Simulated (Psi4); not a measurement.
# CHFO (formyl fluoride): a chain of runs

We compute a structure relaxation (PBE-D3(BJ)/cc-pVTZ), then vibrational wavenumbers, then a single-point energy (MP2/def2-TZVPP) of CHFO (formyl fluoride). 

The calculation is run with Psi4 1.11.

**Experimental background.**

From NIST CCCBDB, for the gas: dipole moment 2.02 D.

The results are compared with them further down.

## 1. The system as given

CHFO: 4 atoms, total charge 0, spin state singlet. As SMILES, `O=CF`. The shape is that of a PBE0-D4/def2-TZVP optimisation. The run starts from this shape.

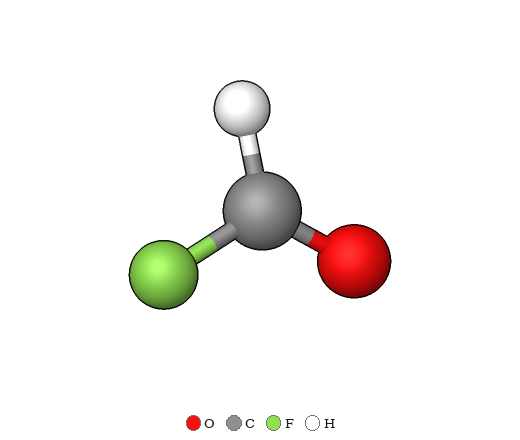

The structure, seen from a chosen angle (oxygen red, carbon grey, fluorine green, hydrogen white).

## 2. A geometry optimisation at PBE-D3(BJ)/cc-pVTZ (density fitting) (run 1)

Input file input.in:

```
memory 1600 MB

molecule m {
  0 1
  O     -0.889340     0.201180     0.827740
  C     -0.046400     0.067520     0.021620
  F      0.585200    -1.091810    -0.181820
  H      0.350540     0.823120    -0.667550
  symmetry c1
}

set basis cc-pVTZ
set geom_maxiter 60

optimize('pbe-d3(bj)')
```

Command:

```sh
psi4 -n 1 input.in input.out
```

input.out:

```text
[...]
  Running in c1 symmetry.
[...]
  Nuclear repulsion =   67.665503781209736
[...]
  Multiplicity = 1
[...]
  Nalpha       = 12
  Nbeta        = 12
[...]
    Number of basis functions: 104
[...]
   @DF-RKS iter   1:  -213.48408917525279   -1.53957e-01   6.32248e-03 ADIIS/DIIS
[...]
   @DF-RKS iter   8:  -213.63920708877328   -2.04636e-12   2.15509e-09 DIIS
[...]
    Orbital Energies [Eh]
    ---------------------
    Doubly Occupied:
       1A    -24.296491     2A    -18.791771     3A    -10.054978
       4A     -1.152410     5A     -1.001596     6A     -0.601005
       7A     -0.508618     8A     -0.449011     9A     -0.444464
      10A     -0.360623    11A     -0.350375    12A     -0.284722
[...]
  @DF-RKS Final Energy:  -213.63920708877328
   => Energetics <=
    Nuclear Repulsion Energy =             66.7139688218248210
    One-Electron Energy =                -426.5785453385967685
    Two-Electron Energy =                 170.7891099515464646
    DFT Exchange-Correlation Energy =     -24.5625305114740833
    Empirical Dispersion Energy =          -0.0012100120737245
    VV10 Nonlocal Energy =                  0.0000000000000000
    Total Energy =                       -213.6392070887732757
[...]
 Multipole Moments:
 ------------------------------------------------------------------------------------
     Multipole            Electronic (a.u.)      Nuclear  (a.u.)        Total (a.u.)
 ------------------------------------------------------------------------------------
 L = 1.  Multiply by 2.5417464519 to convert [e a0] to [Debye]
 Dipole X            :          0.6195241           -0.2347922            0.3847319
 Dipole Y            :         -1.4422626            1.8206152            0.3783526
 Dipole Z            :         -0.0840989           -0.4500004           -0.5340994
 Magnitude           :                                                    0.7592308
[...]
  -Total Gradient:
     Atom            X                  Y                   Z
    ------   -----------------  -----------------  -----------------
       1       -0.000061408668     0.000065659359     0.000038627067
       2       -0.000020260022     0.000161542790    -0.000043300949
       3       -0.000004322652    -0.000055177746     0.000026014155
       4       -0.000009384081     0.000006065747     0.000008234680
[...]
    Final optimized geometry and variables:
    Molecular point group: c1
    Full point group: C1
    Geometry (in Angstrom), charge = 0, multiplicity = 1:
    O           -0.832151423358     0.539968957488     0.641456455239
    C            0.019635786326     0.406212130808    -0.173603538967
    F            0.665715908312    -0.772803039164    -0.384244449130
    H            0.423706793979     1.161630961778    -0.869960340795
    Psi4 run time: 0:00:25.16
[...]
```

On the terminal:

```text
Optimizer: Optimization complete!
```

Run time: 27 s. Hardware: 1 thread of AMD EPYC 7B13 (Zen 3), shared host; peak memory 0.51 GiB.

The path in brief:

```csv
step,energy from the first frame kept (eV),largest force (eV/Å)
0,0.0000,1.4254
1,-0.0200,0.3021
2,-0.0211,0.1399
3,-0.0186,0.2967
4,-0.0210,0.1459
5,-0.0213,0.0087
```

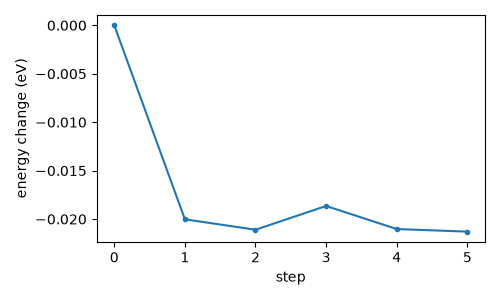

Energy along the run.

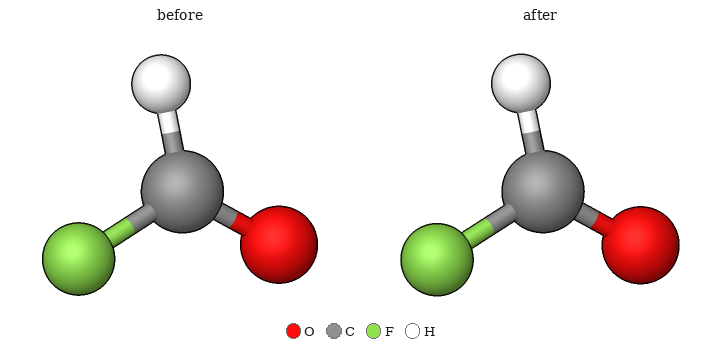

Before and after, at one scale.

After the run. Bond lengths: O1–C2 1.186 Å, C2–F3 1.361 Å, C2–H4 1.104 Å. Angles: O1–C2–F3 123.0°, O1–C2–H4 128.2°, F3–C2–H4 108.7°.

## 3. The harmonic vibrations at PBE-D3(BJ)/cc-pVTZ (density fitting) (run 2)

Input file input.inp:

```
memory 1600 mb

molecule system {
  0 1
  O     -1.70287001     0.39502835     1.58113763
  C     -0.09322586     0.14226425     0.04089745
  F      1.12768840    -2.08575119    -0.35715635
  H      0.67035767     1.56979927    -1.27502656
  units au
  symmetry c1
}

set basis cc-pVTZ
set reference rks
set t 298.15
set rotational_symmetry_number 1

energy_value, wavefunction = frequencies('pbe-d3bj2b', return_wfn=True)
```

Command:

```sh
psi4 -i input.inp -o input.out -n 1
```

input.out, cut to the lines that bear on the results:

```text
[...]
  Running in c1 symmetry.
[...]
  Nuclear repulsion =   66.713974731952405
[...]
  Multiplicity = 1
[...]
  Nalpha       = 12
  Nbeta        = 12
[...]
    Number of basis functions: 104
[...]
   @DF-RKS iter   1:  -213.49110911854868   -2.07219e-01   6.18950e-03 ADIIS/DIIS
[...]
   @DF-RKS iter  11:  -213.63920545287408   -9.57812e-12   6.14588e-09 DIIS
[...]
  @DF-RKS Final Energy:  -213.63920545287408
   => Energetics <=
    Nuclear Repulsion Energy =             66.7079058570947865
    One-Electron Energy =                -426.5669248146490418
    Two-Electron Energy =                 170.7829757198004472
    DFT Exchange-Correlation Energy =     -24.5619522392461036
    Empirical Dispersion Energy =          -0.0012099758741501
    VV10 Nonlocal Energy =                  0.0000000000000000
    Total Energy =                       -213.6392054528740800
[...]
 Multipole Moments:
 ------------------------------------------------------------------------------------
     Multipole            Electronic (a.u.)      Nuclear  (a.u.)        Total (a.u.)
 ------------------------------------------------------------------------------------
[...]
  -Total Gradient:
     Atom            X                  Y                   Z
    ------   -----------------  -----------------  -----------------
       1       -0.000167124846    -0.000016202354     0.000073193498
       2       -0.000249523599    -0.000333741446     0.000653832451
       3       -0.000038066636    -0.000049603425    -0.000015827252
       4        0.000358969614     0.000577465595    -0.000682056004
[...]
  ==> Harmonic Vibrational Analysis <==
[...]
  Freq [cm^-1]                 639.4134            986.4556           1029.2011
[...]
  IR activ [km/mol]            16.9029              0.1312             231.3098
[...]
  Freq [cm^-1]                1311.3840           1837.5964           2995.4148
[...]
  IR activ [km/mol]             0.5760             240.0166            34.8185
[...]
  Total E_0, Enthalpy at 0 [K]                                                         -213.61916043 [Eh]
[...]
  Total H, Enthalpy at  298.15 [K]                                                     -213.61516058 [Eh]
[...]
  Total G, Gibbs energy at  298.15 [K]                                                 -213.64322712 [Eh]
[...]
```

Run time: 88 s. Hardware: 1 thread of AMD EPYC 7B13 (Zen 3), shared host; peak memory 0.49 GiB.

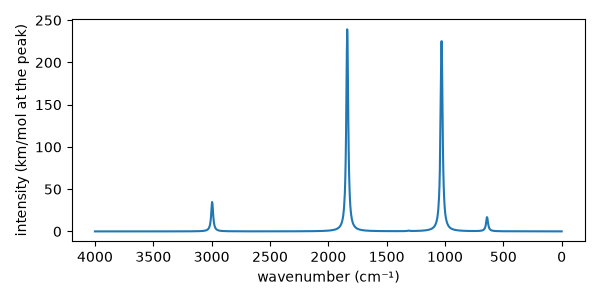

Harmonic infrared spectrum, unscaled, lines broadened by 10 cm⁻¹.

## 4. A single-point energy at MP2/def2-TZVPP (density fitting, density fitting for correlation) (run 3)

Input file input.inp:

```
memory 1.6 GB

molecule {
  O
  C 1 r2
  F 2 r3 1 a3
  H 2 r4 1 a4 3 d4

  r2 = 1.186488
  r3 = 1.360833
  a3 = 123.01389
  r4 = 1.104013
  a4 = 128.23677
  d4 = -179.99888
}

set globals {
  basis           def2-TZVPP
  num_frozen_docc 3
}

energy_value, wavefunction = energy('mp2', return_wfn=True)
```

Command:

```sh
psi4 -i input.inp -o input.out -n 1
```

input.out:

```text
[...]
  Running in c1 symmetry.
[...]
  Nuclear repulsion =   66.713976212873362
[...]
  Multiplicity = 1
[...]
  Nalpha       = 12
  Nbeta        = 12
[...]
    Number of basis functions: 107
[...]
   @DF-RHF iter   1:  -212.75014678670243   -7.26372e-01   4.57793e-03 DIIS/ADIIS
[...]
   @DF-RHF iter  12:  -212.84061272853552   -2.38742e-12   3.52425e-09 DIIS
[...]
    Orbital Energies [Eh]
    ---------------------
    Doubly Occupied:
       1A    -26.340747     2A    -20.604086     3A    -11.440507
       4A     -1.659981     5A     -1.445157     6A     -0.910064
       7A     -0.787369     8A     -0.728609     9A     -0.724729
      10A     -0.640678    11A     -0.558579    12A     -0.514767
[...]
  @DF-RHF Final Energy:  -212.84061272853552
   => Energetics <=
    Nuclear Repulsion Energy =             66.7139762128733622
    One-Electron Energy =                -426.3986277978037833
    Two-Electron Energy =                 146.8440388563948886
    Total Energy =                       -212.8406127285355183
[...]
 Multipole Moments:
 ------------------------------------------------------------------------------------
     Multipole            Electronic (a.u.)      Nuclear  (a.u.)        Total (a.u.)
 ------------------------------------------------------------------------------------
 L = 1.  Multiply by 2.5417464519 to convert [e a0] to [Debye]
 Dipole X            :          0.0000124           -0.0000159           -0.0000035
 Dipole Y            :         -1.2617339            1.8889379            0.6272039
 Dipole Z            :          0.8176048           -0.0646744            0.7529304
 Magnitude           :                                                    0.9799434
[...]
```

Wall time 2.4 s (1 thread of AMD EPYC 7B13 (Zen 3), shared host); peak memory 0.21 GiB.

## 5. Results

| quantity | value |
| --- | --- |
| run 1, PBE-D3(BJ)/cc-pVTZ: total energy at the end | -213.63921 Eh |
| run 1, PBE-D3(BJ)/cc-pVTZ: dipole moment | 1.93 D |
| run 1, PBE-D3(BJ)/cc-pVTZ: HOMO energy | -7.75 eV |
| run 1, PBE-D3(BJ)/cc-pVTZ: LUMO energy | -2.17 eV |
| run 1, PBE-D3(BJ)/cc-pVTZ: HOMO–LUMO gap | 5.58 eV |
| run 1, PBE-D3(BJ)/cc-pVTZ: dispersion energy | -3.18 kJ/mol |
| run 2, PBE-D3(BJ)/cc-pVTZ: lowest harmonic wavenumber | 639 cm⁻¹ |
| run 2, PBE-D3(BJ)/cc-pVTZ: highest harmonic wavenumber | 2995 cm⁻¹ |
| run 2, PBE-D3(BJ)/cc-pVTZ: zero-point energy | 52.6 kJ/mol |
| run 2, PBE-D3(BJ)/cc-pVTZ: ideal-gas entropy at 298.15 K (symmetry number 1 as used) | 59.1 cal/(mol K) |
| run 3, MP2/def2-TZVPP: total energy | -213.47777 Eh |
| run 3, MP2/def2-TZVPP: HOMO energy (Hartree–Fock orbitals) | -14.01 eV |
| run 3, MP2/def2-TZVPP: LUMO energy (Hartree–Fock orbitals) | 3.30 eV |
| run 3, MP2/def2-TZVPP: HOMO–LUMO gap (Hartree–Fock orbitals) | 17.31 eV |
| run 3, MP2/def2-TZVPP: correlation energy (3 core orbitals frozen) | -637.2 mEh |

What this shows: The optimisation (run 1, PBE-D3(BJ)/cc-pVTZ) took 6 steps and changed the energy by -0.021 eV. All 6 modes (run 2, PBE-D3(BJ)/cc-pVTZ) are real, so the shape is a minimum at this level. At PBE-D3(BJ)/cc-pVTZ: Experiment gives 2.02 D for the dipole moment (NIST CCCBDB), so the computed value is 0.09 D (4 %) too low.
